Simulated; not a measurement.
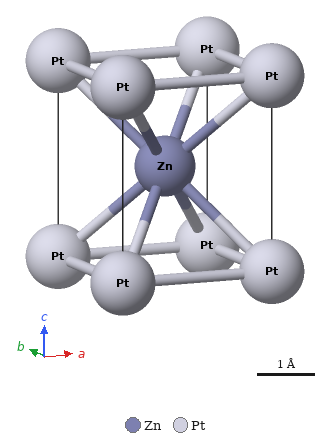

Fig. 1: The structure as given in the input (ball-and-stick view of the cell of the calculation, seen slightly off an axis).

**Single-point calculation, with input and output: ZnPt**

- system: ZnPt (2 atoms in the cell)
- method: DFT, PBE, PAW with the program's default frozen-core files, scalar-relativistic, spin-polarised

The structure derives from an entry of the Crystallography Open Database. It belongs to a series of runs on one base structure; here: field of 3000 T on the spins, PAW files.

Input file:
```yaml
crystal:
  lattice:
    - [2.864, 0.0, 0.0]
    - [0.0, 2.864, 0.0]
    - [0.0, 0.0, 3.51]
  atoms:
    - { symbol: Zn, position: [0.5, 0.5, 0.5] }
    - { symbol: Pt, position: [0.0, 0.0, 0.0], spin: 0.05 }
magnetization:
  spin_polarized: true
  magnetic_field: 3000
kpoints:
  mp_grid: { grid: [11, 11, 9] }
scf:
  occupations: { method: fermi_dirac, width: 0.05 }
  convergence: { dr2_threshold: 1.0e-10 }
  lower_state_search: "off"
hamiltonian:
  xc: pbe
  pseudopotentials: { kind: paw }
output:
  forces: true
  stress: true
  eigenvalues: true
  write_density: true
  write_potential: true
  elf: true
  volumetric_format: npy
```

Run as:
```bash
dft run input.yaml --threads 1 --pin off --max-ram 3072MiB --backend cpu --events-out ev --progress --plain --runs-dir out
```

Output:
```
Engine: dft, aarch64-unknown-linux-gnu
Pseudopotentials: kind: paw
Pseudopotential: Zn, paw, valence charge 12, recommended cutoff 420 eV (normal), Zn.paw
Pseudopotential: Pt, paw, valence charge 18, recommended cutoff 420 eV (normal), Pt.paw
Functional definition: PBE
  parameter kappa = 0.804
  parameter beta = 0.06672455060314922
  exchange = pbe_x(kappa = kappa, mu = beta*pi^2/3)
  correlation = pbe_c(beta = beta)
Crystal: 2 atoms, lattice volume = 28.791 Å³
Basis set: ecut = 420 eV, 559 PW (Γ), exchange–correlation on 40×40×48 points (8 copies of the dense FFT grid, shifted against one another)
Bands: 20, of which v1, the nominal top of the filled ones, is band 15 counted from 1 (14 counted from 0)
Symmetry: 16 space group operations
Space group: P4/mmm (ITA 123), of the structure as read, at distance tolerance 3.1e-5 Å
Magnetic group: BNS 123.339 (UNI 999), of the structure as read, at distance tolerance 3.1e-5 Å
k-points: 105 of 1089
Non-local potential: Zn, projectors of the file, l = 0: 2, l = 1: 2, l = 2: 3, l = 3: 1
Non-local potential: Pt, projectors of the file, l = 0: 3, l = 1: 2, l = 2: 2, l = 3: 1
PAW form: soft (Blöchl's): semilocal exchange-correlation on the pseudo side does not see the compensation charge
PAW one-centre angular grid: Zn, 590 points (default); XC on 64 Gauss nodes
PAW one-centre angular grid: Pt, 590 points (default); XC on 64 Gauss nodes
Initial density: superposition of atomic densities (chi_scale 0.1, normalization cell)
Starting moments: Σ|m| = 0.05 μB on 1 of 2 sites
Magnetic field: 3000 T along the axis of the moments, on the spin alone (173.6515 meV per μB along it)
Initial wavefunctions: pseudopotential atomic-orbital guess
Functional: x = pbe(κ = 0.804, μ = 0.2195149727645171), c = pbe(β = 0.06672455060314922)
SCF iter   1: F=—  HF=-15843.514051 eV  |F-HF|=—  |Δ(HF+E_count)|=         —  Δρ=3.36e-2 (↑3.32e-2 ↓3.36e-2)  dr2=1.17e0  dr2_m=2.53e-4  M=0.080 μB ∫|m|=0.080 μB  β_m=1.00  ethr=3.10e-3  ⟨swp⟩=5.1  Hψ=17564  notcnv=0
preconditioner: auto → none  [metal: Δε(μ)=0.009 eV  Ē_g=12.472 eV  σ=0.050 eV  W_gap=0.04  n_scr=6 (ndim 8)  ℏωp=32.5 eV  f_vac=0.000  D(μ)=0.62/eV (n_scr^D=2)  sad-step TF]
SCF iter   2: F=—  HF=-15843.304361 eV  |F-HF|=—  |Δ(HF+E_count)|=   2.10e-1  Δρ=2.12e-2 (↑2.09e-2 ↓2.12e-2)  dr2=4.54e-1  dr2_m=4.88e-5  M=0.092 μB ∫|m|=0.092 μB  β_m=1.00  ethr=3.10e-3  ⟨swp⟩=2.0  Hψ=6747  notcnv=0  defer=134
SCF iter   3: F=—  HF=-15843.177853 eV  |F-HF|=—  |Δ(HF+E_count)|=   1.27e-1  Δρ=6.61e-3 (↑6.61e-3 ↓6.50e-3)  dr2=3.62e-2  dr2_m=9.65e-6  M=0.096 μB ∫|m|=0.096 μB  β_m=0.30  ethr=1.51e-3  ⟨swp⟩=2.3  Hψ=6514  notcnv=0  defer=134
SCF iter   4: F=—  HF=-15843.170054 eV  |F-HF|=—  |Δ(HF+E_count)|=   7.80e-3  Δρ=3.32e-3 (↑3.27e-3 ↓3.32e-3)  dr2=5.61e-3  dr2_m=3.21e-6  M=0.097 μB ∫|m|=0.097 μB  β_m=1.00  ethr=1.21e-4  ⟨swp⟩=2.0  Hψ=8342  notcnv=0  defer=130
SCF iter   5: F=—  HF=-15843.171412 eV  |F-HF|=—  |Δ(HF+E_count)|=   1.36e-3  Δρ=1.54e-3 (↑1.53e-3 ↓1.54e-3)  dr2=1.11e-3  dr2_m=7.07e-7  M=0.097 μB ∫|m|=0.097 μB  β_m=0.30  ethr=1.87e-5  ⟨swp⟩=2.1  Hψ=6463  notcnv=0  defer=130
SCF iter   6: F=—  HF=-15843.173152 eV  |F-HF|=—  |Δ(HF+E_count)|=   1.74e-3  Δρ=5.30e-4 (↑5.08e-4 ↓5.30e-4)  dr2=1.63e-4  dr2_m=6.75e-7  M=0.097 μB ∫|m|=0.097 μB  β_m=0.30  ethr=3.69e-6  ⟨swp⟩=2.7  Hψ=7234  notcnv=0  defer=130
Mixer restart at iter 6: flushing history
spin-set hold released at iteration 6 (site moments contracting): the magnetisation degrees of freedom join the quasi-Newton model from the next iteration; the mixer history was flushed
SCF iter   7: F=—  HF=-15843.173203 eV  |F-HF|=—  |Δ(HF+E_count)|=   5.02e-5  Δρ=4.17e-4 (↑3.91e-4 ↓4.17e-4)  dr2=8.49e-5  dr2_m=4.63e-7  M=0.097 μB ∫|m|=0.097 μB  β_m=0.62  ethr=5.43e-7  ⟨swp⟩=1.0  Hψ=4070  notcnv=0  defer=130
SCF iter   8: F=—  HF=-15843.173294 eV  |F-HF|=—  |Δ(HF+E_count)|=   9.13e-5  Δρ=2.82e-4 (↑2.71e-4 ↓2.82e-4)  dr2=1.24e-4  dr2_m=3.50e-8  M=0.097 μB ∫|m|=0.097 μB  β_m=0.48  ethr=2.83e-7  ⟨swp⟩=2.0  Hψ=7017  notcnv=0  defer=130
SCF iter   9: F=—  HF=-15843.173264 eV  |F-HF|=—  |Δ(HF+E_count)|=   2.94e-5  Δρ=3.13e-5 (↑2.74e-5 ↓3.13e-5)  dr2=1.52e-6  dr2_m=6.77e-9  M=0.097 μB ∫|m|=0.097 μB  β_m=0.42  ethr=2.83e-7  ⟨swp⟩=2.0  Hψ=5221  notcnv=0  defer=130
SCF iter  10: F=—  HF=-15843.173255 eV  |F-HF|=—  |Δ(HF+E_count)|=   9.69e-6  Δρ=1.88e-5 (↑1.88e-5 ↓1.70e-5)  dr2=1.56e-7  dr2_m=2.41e-9  M=0.097 μB ∫|m|=0.097 μB  β_m=0.52  ethr=5.07e-9  ⟨swp⟩=2.0  Hψ=6139  notcnv=0  defer=130
SCF iter  11: F=—  HF=-15843.173255 eV  |F-HF|=—  |Δ(HF+E_count)|=   3.27e-8  Δρ=3.94e-6 (↑3.94e-6 ↓3.13e-6)  dr2=5.70e-9  dr2_m=5.59e-10  M=0.097 μB ∫|m|=0.097 μB  β_m=0.72  ethr=5.18e-10  ⟨swp⟩=2.9  Hψ=7900  notcnv=0  defer=130
iter 12 did not close the SCF: its close was put off for a magnetic moment that had not settled (scf_convergence_deferred on its scf_iter line)
SCF iter  12: F=-15843.173255 eV  HF=-15843.173255 eV  |F-HF|=5.46e-11  |Δ(HF+E_count)|=  5.49e-10  Δρ=7.85e-7 (↑7.85e-7 ↓4.74e-7)  dr2=8.36e-11  dr2_m=7.73e-11  M=0.097 μB ∫|m|=0.097 μB  β_m=0.82  ethr=1.00e-12  ⟨swp⟩=6.7  Hψ=22577  notcnv=0
iter 13 did not close the SCF: its close was put off for a magnetic moment that had not settled (scf_convergence_deferred on its scf_iter line)
SCF iter  13: F=-15843.173255 eV  HF=-15843.173255 eV  |F-HF|=0.00e0  |Δ(HF+E_count)|=  9.09e-11  Δρ=1.57e-7 (↑1.52e-7 ↓1.57e-7)  dr2=2.10e-13  dr2_m=6.22e-12  M=0.097 μB ∫|m|=0.097 μB  β_m=0.91  ethr=1.00e-12  ⟨swp⟩=3.6  Hψ=18048  notcnv=0
SCF iter  14: F=-15843.173255 eV  HF=-15843.173255 eV  |F-HF|=3.64e-12  |Δ(HF+E_count)|=    0.00e0  Δρ=2.01e-8 (↑8.03e-9 ↓2.01e-8)  dr2=2.66e-13  dr2_m=2.19e-14  M=0.097 μB ∫|m|=0.097 μB  ethr=1.00e-12  ⟨swp⟩=3.4  Hψ=15535  notcnv=0
SCF 1 converged in 14 iterations: F = -15843.173255 eV  dr2 = 2.66e-13
  greatest PAW one-centre occupation: 1.000 electrons in one spin orbital (limit 2), on the Pt atom at site 1 (counted from 0), in its partial waves of l = 0
```

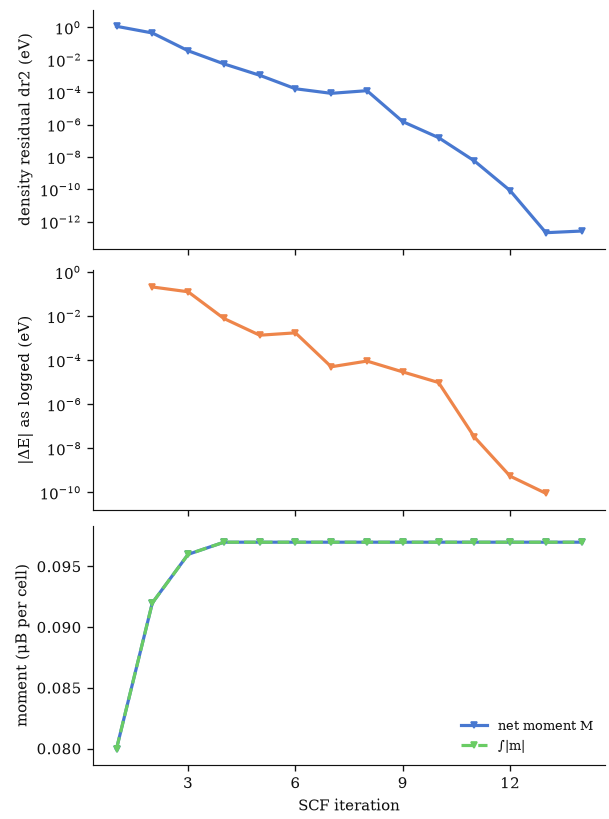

Fig. 2: Convergence of the self-consistent field: density residual dr2, size of the energy change and magnetic moment against the SCF iteration. The residual falls almost steadily, with no more than small rises. The net moment stays at 0.1 μB per cell.

```
SCF converged after 14 iterations
Magnetization: 0.0968 μB (15.0484 up, 14.9516 down)
Absolute magnetization: 0.0968 μB (∫|ρ↑−ρ↓|, with the PAW one-centre terms)
Spin contamination: 0.0000 ħ² per cell (⟨S²⟩ above its minimum at these occupations)
Per-site moments (μB) at R_I (Å): [(0.013096582548978117, 1.1054132638548582), (0.059419296757309836, 1.1054132638548582)]
Free energy (F): -15843.173255 eV
Harris-Foulkes:  -15843.173255 eV  (|F-HF|=3.64e-12)
Internal energy: -15843.169366 eV  (E = F + TS)
E sigma→0 (E₀):  -15843.171310 eV
Entropy (-TS):   -0.003889 eV (-1.945 meV/atom)
Fermi energy:    17.960222 eV
--- Per-component energies (eV) ---
  E_band       = -86.234086
  E_kinetic    = 770.800382
  E_local      = -3003.169855  (includes V_loc(G=0)·N_el)
  E_nonlocal   = 812.448292
  E_hartree    = 1186.976463
  E_xc         = -400.300846
  E_vxc        = -356.609938  (∫ρ·V_xc dr)
  E_paw        = -11280.847750  (= ΣΔE_a)
  E_vpaw       = -683.638910  (= ΣTr[D̂ρ^β])
  E_aug_tail   = -0.000153  (compensation charges beyond the density's cutoff)
  E_zeeman     = -0.016809  (= −μ_B·B·M)
  E_ewald      = -3929.059090
  E_smearing   = -0.003889  (= −TS)
  E_closure    = 0.000000  (closes the sum)
  Σ components = -15843.173255   (vs F -15843.173255, Δ=0.00e0)
--- Forces (eV/Å), atoms counted from 1 ---
  atom   1  Zn     0.00000000    -0.00000000    -0.00000000
  atom   2  Pt    -0.00000000     0.00000000     0.00000000
  max |Σ_I F_I| component: 3.23e-29 eV/Å
--- Stress (GPa, compression-positive) ---
        2.405762      -0.000000      -0.000000
       -0.000000       2.405762      -0.000000
       -0.000000      -0.000000       2.829150
  P = ⅓ Tr σ = 2.5469 GPa (25.469 kbar)
--- Band table (eV; the first three rows and the last of 210) ---
  k-point 0 ↑: bands = ["-80.4845", "-34.7148", "-34.6573", "-34.6573", "7.3890", "10.0622", "10.1110", "10.8595", "10.8595", "11.0875", "13.1655", "13.7841", "16.2393", "16.2393", "16.7961", "20.2090", "26.1313", "26.1313", "26.6348", "32.7895"]
  k-point 1 ↑: bands = ["-80.4844", "-34.7168", "-34.6572", "-34.6572", "7.5700", "10.1056", "10.1429", "10.8713", "10.8713", "11.0928", "13.1294", "13.7210", "16.1229", "16.1229", "16.7878", "19.3289", "26.4816", "26.4816", "27.8207", "32.1330"]
  k-point 2 ↑: bands = ["-80.4844", "-34.7216", "-34.6569", "-34.6569", "8.0983", "10.2162", "10.2276", "10.9024", "10.9024", "11.1064", "13.0340", "13.4748", "15.8442", "15.8442", "16.7669", "17.7408", "27.4592", "27.4592", "30.3445", "31.1859"]
  k-point 104 ↓: bands = ["-80.0928", "-34.4271", "-34.4269", "-34.3172", "10.7523", "10.9194", "10.9352", "11.4630", "11.6660", "12.5877", "13.0497", "13.1974", "16.7745", "18.0927", "20.9988", "21.8914", "23.1844", "23.3768", "25.4279", "25.5609"]
```

File v_z.tsv:
```
# z_ang	v_es[eV]	v_tot_up[eV]	v_tot_dn[eV]
# format = dft-planar-average/11
# xc	pbe
# density_cutoff_ev	1680
# datasets	Zn=:simpson_from_first_knot:soft	Pt=:simpson_from_first_knot:soft
# lattice	2.864000000	0.000000000	0.000000000
# lattice	0.000000000	2.864000000	0.000000000
# lattice	0.000000000	0.000000000	3.510000000
# sites	2
# site	30	1.432000000	1.432000000	1.755000000
# site	78	0.000000000	0.000000000	0.000000000
0.000000	-1.105548e0	-1.658967e1	-1.655852e1
0.146250	-3.793307e-1	-1.569551e1	-1.566454e1
0.292500	1.681532e0	-1.313466e1	-1.310361e1
0.438750	4.774598e0	-9.267479e0	-9.234834e0
0.585000	8.398706e0	-4.707523e0	-4.672036e0
0.731250	1.184740e1	-3.624355e-1	-3.246966e-1
0.877500	1.386975e1	2.357870e0	2.395729e0
1.023750	1.380810e1	2.635264e0	2.671509e0
1.170000	1.251986e1	1.160570e0	1.194538e0
1.316250	1.090064e1	-9.906399e-1	-9.594309e-1
1.462500	9.375240e0	-3.064154e0	-3.035814e0
1.608750	8.302048e0	-4.526520e0	-4.500423e0
1.755000	7.920428e0	-5.051061e0	-5.025800e0
1.901250	8.302048e0	-4.526520e0	-4.500423e0
2.047500	9.375240e0	-3.064154e0	-3.035814e0
2.193750	1.090064e1	-9.906399e-1	-9.594309e-1
2.340000	1.251986e1	1.160570e0	1.194538e0
2.486250	1.380810e1	2.635264e0	2.671509e0
2.632500	1.386975e1	2.357870e0	2.395729e0
2.778750	1.184740e1	-3.624355e-1	-3.246966e-1
2.925000	8.398706e0	-4.707523e0	-4.672036e0
3.071250	4.774598e0	-9.267479e0	-9.234834e0
3.217500	1.681532e0	-1.313466e1	-1.310361e1
3.363750	-3.793307e-1	-1.569551e1	-1.566454e1
```

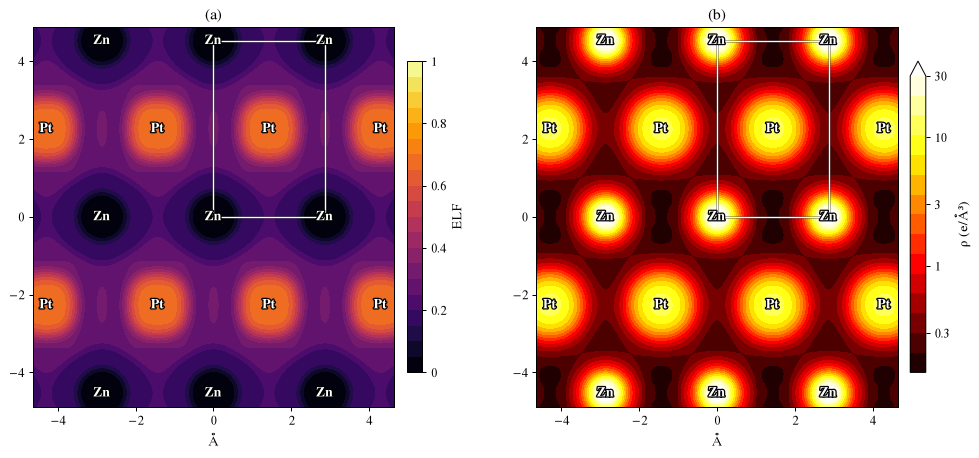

Fig. 3: (a) ELF; (b) valence electron density on the (011) plane of the conventional cell. The section cuts through Zn and Pt sites. Zn–Pt (2.68 Å): ρ is about 0.33 e/Å³ halfway; the ELF is about 0.30 at the midpoint (no localised pair between them). Zn–Zn (2.86 Å): ρ at the midpoint is about 0.15 e/Å³; the ELF is about 0.20 at the midpoint (no shared electron pair). Pt–Pt (2.86 Å): ρ is about 0.34 e/Å³ halfway; the ELF is about 0.30 at the midpoint (no shared electron pair). Away from the nuclei the density in this plane falls to 0.15 e/Å³ at its lowest. The strong features right at Pt lie inside the PAW spheres (semicore, d or f shells) and say nothing about bonding. The fields are those of the smooth PAW valence density.

Results in brief:

```json
{"quantity": "outcome", "value": "converged"}
{"quantity": "space group (tolerance 0.01 Å)", "value": "P4/mmm (123)"}
{"quantity": "electrons treated", "value": "30"}
{"quantity": "free energy", "value": "−15843.1733 eV"}
{"quantity": "Fermi energy", "value": "17.960 eV"}
{"quantity": "net moment of the cell", "value": "0.10 μB"}
{"quantity": "integrated absolute moment", "value": "0.10 μB"}
{"quantity": "pressure", "value": "2.55 GPa"}
{"quantity": "largest force (length of the vector)", "value": "under 0.001 eV/Å"}
{"quantity": "hardware", "value": "1 thread of Arm Neoverse V1, 24 GiB of memory available, shared host"}
{"quantity": "wall time", "value": "11 s"}
{"quantity": "peak memory", "value": "0.37 GiB"}
```

Remarks:

Spin–orbit coupling is left out, which matters for Pt.
